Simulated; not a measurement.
# Magnetic state of FePt3 (Isoferroplatinum) from several starts, part 2 of 2

Wanted: the moments of FePt3 (Isoferroplatinum) and the energy of each order that was tried.

Plane-wave spin-polarised DFT; first run at PBE; each input names its own settings.

So far, largest site moment (μB): step 2 (start 1: ferro +) 3.26; step 3 (run 2 (antiferro q=(0,0,1/2) +−)) 3.29.

In doubt: couplings from runs with rigid moments are approximate, which bears on exchange couplings and what follows from them.

## 4. Order 3, typed as antiferro q=(0,1/2,1/2) +−

Level of this step: PBE; plane-wave spin-polarised DFT, collinear, default PAW files, self-consistent single point.

A self-consistent run from these starting moments shows which magnetic state they lead to.

The cell is doubled to 8 atoms to hold this order.

This run holds the same structure in another cell (b 3.864 → 7.728 Å, c 7.728 → 5.465 Å, α 90.0 → 45.0°).

input.yaml reads:

```yaml
crystal:
  lattice:
    - [3.864, 0.0, 0.0]
    - [0.0, 7.728, 0.0]
    - [0.0, 3.864, 3.864]
  atoms:
    - { symbol: Fe, position: [0.0, 0.0, 0.0], spin: 2.8 }
    - { symbol: Fe, position: [0.0, 0.5, 0.0], spin: -2.8 }
    - { symbol: Pt, position: [0.0, 0.0, 0.5] }
    - { symbol: Pt, position: [0.0, 0.5, 0.5] }
    - { symbol: Pt, position: [0.5, 0.75, 0.5] }
    - { symbol: Pt, position: [0.5, 0.25, 0.5] }
    - { symbol: Pt, position: [0.5, 0.25, 0.0] }
    - { symbol: Pt, position: [0.5, 0.75, 0.0] }
magnetization:
  spin_polarized: true
kpoints:
  mp_grid: { grid: [12, 6, 12] }
hamiltonian:
  xc: pbe
scf:
  occupations: { method: fermi_dirac, width: 0.05 }
  lower_state_search: "off"
checkpoint:
  write: ground.run
  compress: false
  write_wavefunctions: false
  write_every: 100000
```

Launch:

```sh
$ dft run input.yaml --threads 2 --pin off --max-ram 5120MiB --backend cpu --events-out ev --progress --plain --runs-dir out
```

Numbers of over 12 decimals in the logs are rounded to 6 here.

Log:

```text
[...]
Crystal: 8 atoms, lattice volume = 115.383 Å³
Basis set: ecut = 420 eV, 2273 PW (Γ)
Bands: 88, of which v1, the nominal top of the filled ones, is band 70 counted from 1 (69 counted from 0)
Symmetry: 16 space group operations
[...]
k-points: 112 of 864
[...]
Starting moments: Σ|m| = 5.6 μB on 2 of 8 sites
[...]
Free energy (F): -84100.713863 eV
[...]
Internal energy: -84100.654489 eV  (E = F + TS)
E sigma→0 (E₀):  -84100.684176 eV
Entropy (-TS):   -0.059373 eV (-7.422 meV/atom)
Fermi energy:    22.241647 eV
[...]
[key lines of the parts left out:]
SCF converged after 23 iterations
Magnetization: 0.0000 μB (70.0000 up, 70.0000 down)
```

It took 77 s on 2 threads of Arm Neoverse V2, shared host; peak memory 1.3 GiB.

Site moment by atom:

```tsv
atom	site moment (μB)
Fe1	3.26
Fe2	-3.26
Pt3	0.00
Pt4	0.00
Pt5	0.00
Pt6	0.00
Pt7	0.00
Pt8	0.00
```

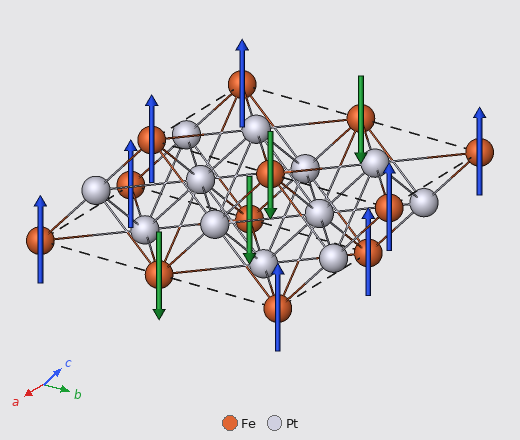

Site moment as arrows, the longest 3.26 μB. Up and down stand for the sign. Arrows give size and sign along the axis of quantisation, drawn up and down the page. The two directions have two colours. Some periodic images of atoms are drawn too.

The run ends antiferromagnetic, with moments up to 3.26 μB, 21.9 meV an atom below the first run in free energy.

## 5. Run 4 (antiferro q=(1/2,1/2,1/2) +−)

The cell is doubled to 8 atoms to hold this order.

This run holds the same structure in another cell (a 3.864 → 7.728 Å, b 7.728 → 5.465 Å, α 45.0 → 60.0°, β 90.0 → 45.0°, γ 90.0 → 45.0°).

input.yaml, the sections that differ from step 4:

```yaml
crystal:
  lattice:
    - [7.728, 0.0, 0.0]
    - [3.864, 3.864, 0.0]
    - [3.864, 0.0, 3.864]
  atoms:
    - { symbol: Fe, position: [0.0, 0.0, 0.0], spin: 2.8 }
    - { symbol: Fe, position: [0.5, 0.0, 0.0], spin: -2.8 }
    - { symbol: Pt, position: [0.5, 0.5, 0.5] }
    - { symbol: Pt, position: [0.0, 0.5, 0.5] }
    - { symbol: Pt, position: [0.0, 0.0, 0.5] }
    - { symbol: Pt, position: [0.5, 0.0, 0.5] }
    - { symbol: Pt, position: [0.0, 0.5, 0.0] }
    - { symbol: Pt, position: [0.5, 0.5, 0.0] }
kpoints:
  mp_grid: { grid: [6, 12, 12] }
# magnetization, hamiltonian, scf, checkpoint: as in step 4
```

Log:

```text
[...]
Crystal: 8 atoms, lattice volume = 115.383 Å³
Basis set: ecut = 420 eV, 2229 PW (Γ)
Bands: 88, of which v1, the nominal top of the filled ones, is band 70 counted from 1 (69 counted from 0)
Symmetry: 48 space group operations
[...]
k-points: 44 of 864
[...]
Starting moments: Σ|m| = 5.6 μB on 2 of 8 sites
[...]
Free energy (F): -84100.503397 eV
[...]
Internal energy: -84100.445001 eV  (E = F + TS)
E sigma→0 (E₀):  -84100.474199 eV
Entropy (-TS):   -0.058396 eV (-7.300 meV/atom)
Fermi energy:    22.245442 eV
[...]
[key lines of the parts left out:]
SCF converged after 19 iterations
Magnetization: 0.0000 μB (70.0000 up, 70.0000 down)
```

The job ended after 22 s (2 threads; peak memory 0.79 GiB).

The run ends antiferromagnetic, with moments up to 3.33 μB, 4.37 meV an atom above the first run in free energy.

## 6. Ranking

Lowest of the starts tried; no proof of the ground state. Ranking, by row:

```tsv
typed order	final state	order kept	energy over the lowest (meV an atom)	energy (meV a magnetic atom)	largest moment (μB)	net moment (μB a cell)	atoms
antiferro q=(0,1/2,1/2) +-	antiferromagnetic	yes	0	0	3.263	0	8
antiferro q=(0,0,1/2) +-	antiferromagnetic	yes	4.451	17.8	3.287	0	8
ferro +	ferromagnetic	yes	21.94	87.75	3.264	4.351	4
antiferro q=(1/2,1/2,1/2) +-	antiferromagnetic	yes	26.31	105.2	3.329	0	8
```

## 7. Do the couplings give these energies?

Couplings from a run on the lowest state (rigid moments), the nearest shells, then any above a tenth of the largest J:

```tsv
pair	distance (Å)	mean J (meV)	range within the shell (meV)
Fe–Fe	3.86	-1.90	3.9
Fe–Fe	5.46	-6.49	2.8
Fe–Fe	6.69	-0.0932	0
Fe–Fe	7.73	0.487	0.63
Fe–Fe	8.64	0.0267	0.54
Fe–Fe	9.46	0.235	0.49
```

With E = −Σ J e·e over ordered pairs, summed pair by pair out to 10.93 Å, the orders cost (meV a magnetic atom):

```tsv
typed order	self-consistent	from the couplings
antiferro q=(0,1/2,1/2) +-	0.0	0.0
antiferro q=(0,0,1/2) +-	17.8	-5.8
ferro +	87.7	107.6
antiferro q=(1/2,1/2,1/2) +-	105.2	84.6
```

## 8. What came out

| Quantity | Value |
| --- | --- |
| lowest state found | antiferromagnetic (typed antiferro q=(0,1/2,1/2) +−) |
| largest site moment in that state | 3.26 μB |
| net moment a cell in that state | 0 μB |
| next state | antiferromagnetic, 17.8 meV a magnetic atom higher |

In words: Of the runs that finished, the antiferromagnetic state from the start «antiferro q=(0,1/2,1/2) +−» lies lowest, with moments up to 3.26 μB, 18 meV a magnetic atom below the next, another antiferromagnetic state. The moments on Fe change by no more than 3 % between the orders, so they keep their size. A coupling run on the lowest state with moments reads a negative rotation (-13 meV a cell at q = (0.17, 0.00, -0.50) of its cell, a point of a coarse mesh), so another order, collinear or not, may lie lower; for orders in the ranking the self-consistent energies outweigh this reading. The couplings rank the orders otherwise than the self-consistent runs; why was not tested.

**Limits.** Only free energies at a smearing of 0.05 eV are compared; with states at the Fermi level the differences shift at zero width. Only 4 distinct collinear end states were compared; further patterns, canted and longer-period orders are not in the ranking. The cell is a database entry; whether it is the phase that this substance takes at low temperature was not checked, so the results belong to this structure alone. The program's own search for lower states was off in the run that this rests on.

[Logs and program files are shortened in this print: banners, set-up blocks, solver, clock and traceback lines can be left out without a mark of their own.]

[Logs are printed without paths, hosts, clocks, repeated set-up lines and the standing remarks that a program may print on its own settings, such as how far it seeks lower states.]

[Hosts, paths, dates, database ids (printed as entryN), source tags and the programs' standing remarks are cut or masked in the printed files.]

[Where a cell is said to come from a database of computed structures, the database is the Materials Project.]
